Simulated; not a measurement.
# V: convergence and level of theory in optics

Settings are changed, step by step, from a base run on V.

Method: DFT, PBE, plane-wave PAW, default files, scalar-relativistic, independent-particle optical response without local fields.

### Step 1. The starting structure

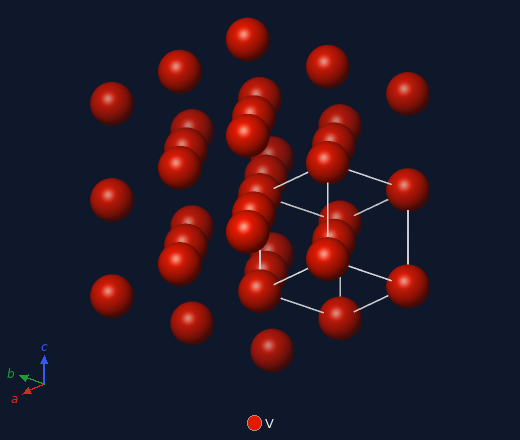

Start, viewed from a free direction; vanadium red. 2×2×2 cells are drawn. This picture shows the conventional cell, with its axes. Some periodic images of atoms are drawn too.

Coordinates:

```cif
data_structure
_symmetry_space_group_name_H-M 'P 1'
_symmetry_Int_Tables_number 1
_cell_length_a 2.6229
_cell_length_b 2.6229
_cell_length_c 2.6229
_cell_angle_alpha 109.471
_cell_angle_beta 109.471
_cell_angle_gamma 109.471
_cell_volume 13.89
loop_
_atom_site_label
_atom_site_type_symbol
_atom_site_fract_x
_atom_site_fract_y
_atom_site_fract_z
_atom_site_occupancy
V1 V 0.00000 0.00000 0.00000 1
```

### Step 2. Spectrum

The spectrum is a sum over vertical transitions between filled and empty bands at the fixed density, so many empty bands are needed.

The input, input.yaml:

```yaml
crystal:
  lattice:
    - [-1.51435, 1.51435, 1.51435]
    - [1.51435, -1.51435, 1.51435]
    - [1.51435, 1.51435, -1.51435]
  atoms:
    - { symbol: V, position: [0.0, 0.0, 0.0] }
kpoints:
  mp_grid: { grid: [14, 14, 14] }
scf:
  occupations: { method: fermi_dirac, width: 0.05 }
hamiltonian:
  xc: pbe
  pseudopotentials: { kind: paw }
output:
  optics:
    e_range: [0, 20]
    de: 0.05
    sigma: 0.1
    drude_damping: 0.03
    nscf_kmesh: { grid: [16, 16, 16] }
    bands: { spectra_wanted_up_to: 20 }
```

Launch:

```console
> dft run input.yaml --threads 4 --pin off --max-ram 8192MiB --backend cpu --events-out ev --progress --plain --runs-dir out
```

Numbers of over 12 decimals in the logs are rounded to 6 here.

The program printed:

```text
[...]
Crystal: 1 atoms, lattice volume = 13.891 Å³
Basis set: ecut = 420 eV, 249 PW (Γ)
Bands: 11, of which v1, the nominal top of the filled ones, is band 7 counted from 1 (6 counted from 0)
[...]
Space group: Im-3m (ITA 229), of the structure as read, at distance tolerance 2.4e-5 Å
k-points: 104 of 2744
[...]
SCF 1 converged in 7 iterations: F = -2912.414848 eV  dr2 = 1.54e-13
[...]
SCF converged after 7 iterations
Free energy (F): -2912.414848 eV
[...]
Fermi energy:    15.955288 eV
[...]
(head of the table of spectra)
# intraband_term = drude
# n_periodic_directions = 3
# eps1_interband_at_0(xx yy zz xy xz yz) = 100.917631 100.917631 100.917631 -0.000000 0.000000 0.000000
# eps1_interband_at_0_completed(xx yy zz) = 100.977477 100.977477 100.977477
# k_sum = mesh_cells
# eps2_relative_error = 0.0037
# drude_weight_relative_error = 0.0095
# eps1_interband_at_0_relative_error = 0.0067
# f_sum_interband_n_eff(xx yy zz) = 7.132577 7.132577 7.132577
# f_sum_interband_n_eff_momentum_only(xx yy zz) = 4.303670 4.303670 4.303670
# fermi_ev = 15.953731
# fermi_mp_grid = 16 16 16
# fermi_mp_shift = 0 0 0
# occupation_method = fermi_dirac
# smearing_width_ev = 5e-2
# drude_damping_ev = 3e-2
# drude_plasma_energy_squared_ev2(xx yy zz xy xz yz) = 60.259537 60.259537 60.259537 0.000000 0.000000 -0.000000
# drude_plasma_energy_ev(xx yy zz) = 7.762702 7.762702 7.762702
# f_sum_intraband_n_eff(xx yy zz) = 0.607086 0.607086 0.607086
# f_sum_n_eff(xx yy zz) = 7.739663 7.739663 7.739663 of n_electrons = 13.000000
```

It took 4.2 s on 4 threads of Intel Xeon Platinum 8488C (Sapphire Rapids), shared host; peak memory 0.85 GiB.

This run has no spin polarisation, although V can carry a moment.

Read-outs, printed or worked out from the files:

| Quantity | Value |
| --- | --- |
| main peak of the optical conductivity above 1 eV, first axis | 3.242 eV |
| Drude plasma energy, first axis | 7.763 eV |
| bands summed | 18 |
| spectra valid up to | 29.36 eV |
| program's estimate of the k-sum error in Im epsilon | 0.37 % |
| electrons in the f-sum | 7.740 |

The Im ε, any direction has structure finer than the step of the table below, so its rows give means over 1 eV, whole bins alone (the curve runs from 0.3 to 20 eV). Peaks (eV: height): 2.0: 27.2, 3.2: 38.6, 6.4: 8.61.

Im ε, any direction against photon energy; means over each step:

| photon energy (eV) | Im ε, any direction |
| --- | --- |
| 1 | 14.1 |
| 2 | 22.9 |
| 3 | 31.6 |
| 4 | 17.3 |
| 5 | 4.95 |
| 6 | 3.97 |
| 7 | 4.03 |
| 8 | 1.63 |
| 9 | 0.695 |
| 10 | 1.51 |
| 11 | 1.68 |
| 12 | 2.41 |
| 13 | 2.11 |
| 14 | 1.65 |
| 15 | 1.42 |
| 16 | 1.43 |
| 17 | 1.46 |
| 18 | 0.801 |
| 19 | 0.687 |

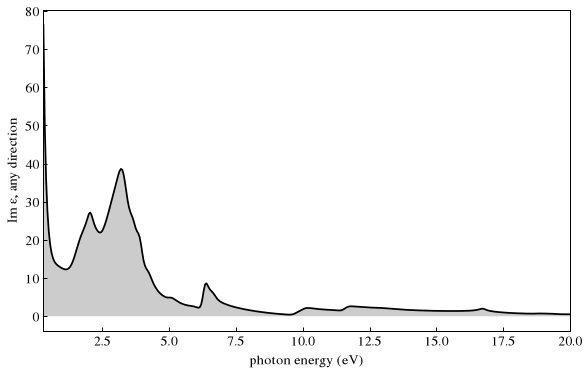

Im ε, any direction against photon energy.

### Step 3. Functional LDA

Another local or semilocal functional on the same cell shows how much of the result is the choice of functional.

This step: DFT, LDA, plane-wave PAW, default files, scalar-relativistic, independent-particle optical response without local fields.

input.yaml, as its differences from that of step 2:

```diff
@@ -12,3 +12,3 @@
 hamiltonian:
-  xc: pbe
+  xc: lda
   pseudopotentials: { kind: paw }
```

The program printed:

```text
[...]
Crystal: 1 atoms, lattice volume = 13.891 Å³
Basis set: ecut = 420 eV, 249 PW (Γ)
Bands: 11, of which v1, the nominal top of the filled ones, is band 7 counted from 1 (6 counted from 0)
[...]
k-points: 104 of 2744
[...]
SCF 1 converged in 7 iterations: F = -2860.386598 eV  dr2 = 2.78e-14
[...]
SCF converged after 7 iterations
Free energy (F): -2860.386598 eV
[...]
Fermi energy:    15.612478 eV
[...]
(head of the table of spectra)
# intraband_term = drude
# n_periodic_directions = 3
[...]
# eps1_interband_at_0_completed(xx yy zz) = 102.841840 102.841840 102.841840
# k_sum = mesh_cells
# eps2_relative_error = 0.0037
# drude_weight_relative_error = 0.0104
# eps1_interband_at_0_relative_error = 0.0047
# f_sum_interband_n_eff(xx yy zz) = 7.103971 7.103971 7.103971
# f_sum_interband_n_eff_momentum_only(xx yy zz) = 4.307991 4.307991 4.307991
# fermi_ev = 15.615510
# fermi_mp_grid = 16 16 16
# fermi_mp_shift = 0 0 0
# occupation_method = fermi_dirac
# smearing_width_ev = 5e-2
# drude_damping_ev = 3e-2
[...]
# drude_plasma_energy_ev(xx yy zz) = 7.847285 7.847285 7.847285
# f_sum_intraband_n_eff(xx yy zz) = 0.620387 0.620387 0.620387
# f_sum_n_eff(xx yy zz) = 7.724359 7.724359 7.724359 of n_electrons = 13.000000
```

Wall time 3.9 s (4 threads); peak memory 0.84 GiB; 13 s of CPU time.

This step gave:

- main peak of the optical conductivity above 1 eV, first axis: 3.193 eV
- Drude plasma energy, first axis: 7.847 eV
- spectra valid up to: 29.32 eV
- electrons in the f-sum: 7.724

The Im ε has structure finer than the step of the table below, so its rows give means over 2 eV, whole bins alone (the curve runs from 0.3 to 20 eV). Peaks (eV: height): base run 2.0: 27.2, 3.2: 38.6, 6.4: 8.61; functional LDA 2.0: 28.1, 3.1: 39.3, 6.3: 8.48.

The runs together. The Im ε by photon energy; means over each step:

| photon energy (eV) | base run | functional LDA |
| --- | --- | --- |
| 2 | 21.7 | 22.8 |
| 4 | 18.9 | 18.6 |
| 6 | 4.33 | 4.31 |
| 8 | 1.75 | 1.66 |
| 10 | 1.34 | 1.29 |
| 12 | 2.15 | 2.13 |
| 14 | 1.69 | 1.63 |
| 16 | 1.50 | 1.44 |
| 18 | 0.869 | 0.903 |

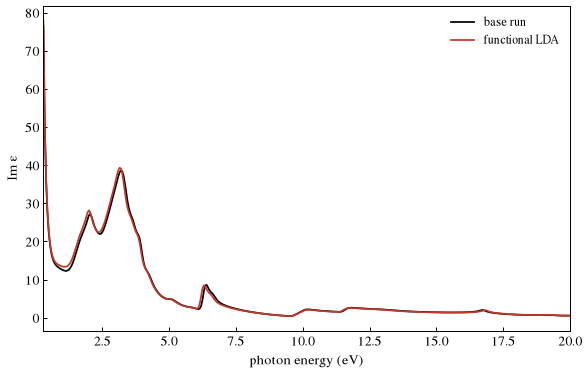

Im ε, plotted against photon energy.

The conductivity's main peak above 1 eV goes from 3.24 to 3.19 eV and the Drude plasma energy along the first axis goes from 7.76 to 7.85 eV, at about the same cost.

### Step 4. Functional r2SCAN

Against step 2, at the same geometry, the functional and the cutoff change.

One rung up from the GGA: a meta-GGA.

This step: DFT, r2SCAN, plane-wave PAW, default files, scalar-relativistic, independent-particle optical response without local fields.

input.yaml, as its differences from that of step 3:

```diff
@@ -12,3 +12,3 @@
 hamiltonian:
-  xc: lda
+  xc: r2scan
   pseudopotentials: { kind: paw }
```

Total energies of two functionals don't compare. The cutoff isn't typed and follows the default for these files.

The program printed:

```text
[...]
Crystal: 1 atoms, lattice volume = 13.891 Å³
Basis set: ecut = 500 eV, 369 PW (Γ), exchange–correlation on 80×80×80 points (64 copies of the dense FFT grid, shifted against one another)
Bands: 11, of which v1, the nominal top of the filled ones, is band 7 counted from 1 (6 counted from 0)
[...]
k-points: 104 of 2744
[...]
SCF 1 converged in 8 iterations: F = -2917.058357 eV  dr2 = 1.59e-12
[...]
SCF converged after 8 iterations
Free energy (F): -2917.058357 eV
[...]
Fermi energy:    15.886881 eV
[...]
(head of the table of spectra)
# intraband_term = drude
# n_periodic_directions = 3
[...]
# eps1_interband_at_0_completed(xx yy zz) = 96.288641 96.288641 96.288641
# k_sum = mesh_cells
# eps2_relative_error = 0.0040
# drude_weight_relative_error = 0.0068
# eps1_interband_at_0_relative_error = 0.0104
# f_sum_interband_n_eff(xx yy zz) = 7.511238 7.511238 7.511238
# f_sum_interband_n_eff_momentum_only(xx yy zz) = 4.136370 4.136370 4.136370
# fermi_ev = 15.883330
# fermi_mp_grid = 16 16 16
# fermi_mp_shift = 0 0 0
# occupation_method = fermi_dirac
# smearing_width_ev = 5e-2
# drude_damping_ev = 3e-2
[...]
# drude_plasma_energy_ev(xx yy zz) = 7.767293 7.767293 7.767293
# f_sum_intraband_n_eff(xx yy zz) = 0.607804 0.607804 0.607804
# f_sum_n_eff(xx yy zz) = 8.119042 8.119042 8.119042 of n_electrons = 13.000000
```

Wall time 5.3 s (4 threads); peak memory 0.89 GiB.

This step gave:

- main peak of the optical conductivity above 1 eV, first axis: 3.512 eV
- Drude plasma energy, first axis: 7.767 eV
- spectra valid up to: 30.79 eV
- program's estimate of the k-sum error in Im epsilon: 0.4 %
- electrons in the f-sum: 8.119

The Im ε has structure finer than the step of the table below, so its rows give means over 1 eV, whole bins alone (the curve runs from 0.3 to 20 eV). Peaks (eV: height): base run 2.0: 27.2, 3.2: 38.6, 6.4: 8.61; functional r2SCAN 2.2: 24.3, 3.5: 35.5, 6.8: 8.99.

The runs together. The Im ε by photon energy; means over each step:

| photon energy (eV) | base run | functional r2SCAN |
| --- | --- | --- |
| 1 | 14.1 | 11.8 |
| 2 | 22.9 | 19.5 |
| 3 | 31.6 | 26.7 |
| 4 | 17.3 | 22.6 |
| 5 | 4.95 | 6.21 |
| 6 | 3.97 | 2.85 |
| 7 | 4.03 | 5.26 |
| 8 | 1.63 | 2.32 |
| 9 | 0.695 | 1.02 |
| 10 | 1.51 | 0.817 |
| 11 | 1.68 | 2.02 |
| 12 | 2.41 | 1.83 |
| 13 | 2.11 | 2.38 |
| 14 | 1.65 | 1.98 |
| 15 | 1.42 | 1.60 |
| 16 | 1.43 | 1.45 |
| 17 | 1.46 | 1.61 |
| 18 | 0.801 | 1.12 |
| 19 | 0.687 | 0.706 |

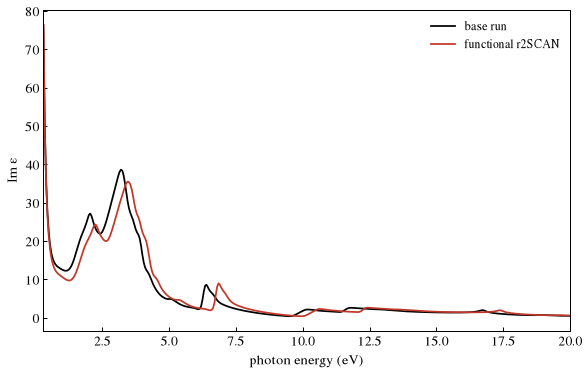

Im ε against photon energy.

The conductivity's main peak above 1 eV goes from 3.24 to 3.51 eV and the Drude plasma energy along the first axis hardly moves (7.763 to 7.767 eV), at about the same cost.

### Step 5. Runs side by side

Times are for 4 threads of Intel Xeon Platinum 8488C (Sapphire Rapids), shared host. The runs compared:

| no. | run | main peak of the optical conductivity above 1 eV, first axis (eV) | Drude plasma energy, first axis (eV) | time | memory (GiB) |
| --- | --- | --- | --- | --- | --- |
| 1 | spectrum | 3.242 | 7.763 | 4.2 s | 0.85 |
| 2 | functional LDA | 3.193 | 7.847 | 3.9 s | 0.84 |
| 3 | functional r2SCAN | 3.512 | 7.767 | 5.3 s | 0.89 |

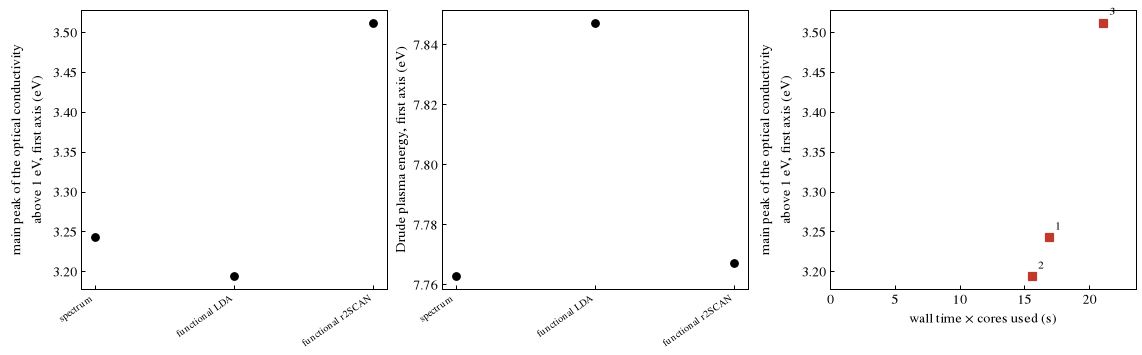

The series as plots; the last panel sets the first result against cost, with the runs numbered as in the table.

### Step 6. Results

```yaml
main_peak_of_the_optical_conductivity_above_1_ev_first_axis: 3.24 eV
drude_plasma_energy_first_axis: 7.76 eV
```

**Reading.** The Drude plasma energy along the first axis moves most in “functional LDA” (+1 %). It changes by under 1 % in “functional r2SCAN”. Along x the bare Drude plasma energy is 7.8 eV; Re ε first rises through zero at 1.45 eV, far lower, because interband transitions screen the carriers. Im ε is 15 there, so the loss peak at that energy is weak. In the base run ε includes the program's bounded estimate of what the bands above those summed add. The carriers' damping of 0.03 eV is typed, not computed; at 0.8 eV the carriers give 26 % of Im ε along the first axis; the rest comes from the sum over bands, which at low energy also holds close bands and the noise of the mesh. The run has no spin polarisation; magnetic order or correlation, untested here, could change the spectrum. The Fermi-Dirac width of 0.05 eV acts as an electron temperature of 580 K in the carriers' term.

[Logs are printed without paths, hosts, clocks, repeated set-up lines and the standing remarks that a program may print on its own settings, such as how far it seeks lower states.]

[Hosts, paths, dates, database ids (printed as entryN), source tags and the programs' standing remarks are cut or masked in the printed files.]
